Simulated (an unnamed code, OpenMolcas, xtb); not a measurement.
## Redistribution: CHBrF2 + CH2ClF → CHF3 + CH2BrCl

Species: CHBrF2 (bromodifluoromethane) `FC(F)Br`, singlet; CH2ClF (chlorofluoromethane) `FCCl`, singlet; CHF3 `FC(F)F`, singlet; CH2BrCl `ClCBr`, singlet. The partners trade Br for F; both sit on C, so the bond types are kept.

Shapes, held fixed at every level: PBE0-D4/def2-TZVP. Programs: unnamed code, OpenMolcas 26.06, xtb 6.7.1. The zero-point and thermal change to 298 K, harmonic and unscaled (PBE0-D4/def2-TZVP), is +0.3 kJ/mol.

**What was measured.** Tabulated heats of formation (Active Thermochemical Tables): CHBrF2 -424.2; CH2ClF -263.7; CHF3 -695.9; CH2BrCl -44.7 kJ/mol, which give ΔH(298 K) = -52.6 kJ/mol.

```
                             level                   kind  ΔH (kJ/mol)  computed − measured
                          GFN2-xTB         semi-empirical        -29.9                +22.7
                  SPW92/def2-TZVPP                    LDA        -44.8                 +7.8
B3LYP/6-31G* (Cartesian functions)          global hybrid        -51.6                 +1.0
             r2SCAN0-D4/def2-TZVPP          global hybrid        -51.2                 +1.4
                      MP2/def2-SVP    perturbation theory        -66.4                -13.8
                    MP2/def2-TZVPP    perturbation theory        -58.1                 -5.5
                  CCSD(T)/def2-SVP  coupled cluster or CI        -62.0                 -9.3
                     CCSD/def2-SVP  coupled cluster or CI        -62.7                -10.1
                CCSD(T)/def2-TZVPP  coupled cluster or CI        -54.3                 -1.7
```

Nearest: B3LYP/6-31G* (Cartesian functions) (+1.0); farthest: GFN2-xTB (+22.7). 6 of 9 levels lie within 10 kJ/mol. Relativity is left out for Br. Outer-core shells of Br are correlated in most correlated rows, in sets that cover them unevenly.

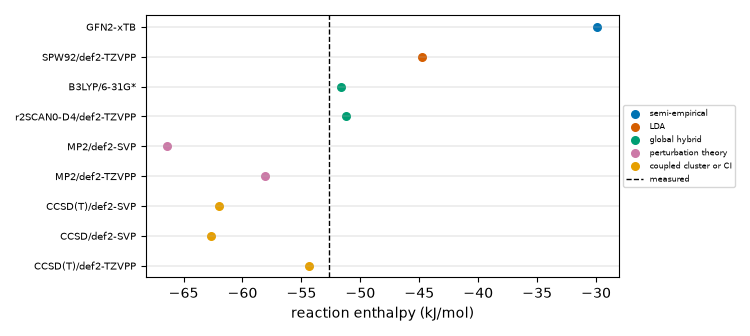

The values of the table, level by level.

Cost: wall time: r2SCAN0-D4/def2-TZVPP single point in the unnamed code (4 runs, 5 atoms), 1.2 to 2.6 s each on 4 threads; PBE0-D4/def2-TZVP vibrational analysis in the unnamed code (4 runs, 5 atoms), 9.5 to 22 s each on 4 threads. The times give a sense of scale. The hosts were shared, so the times are rough. The unnamed code was a development build.
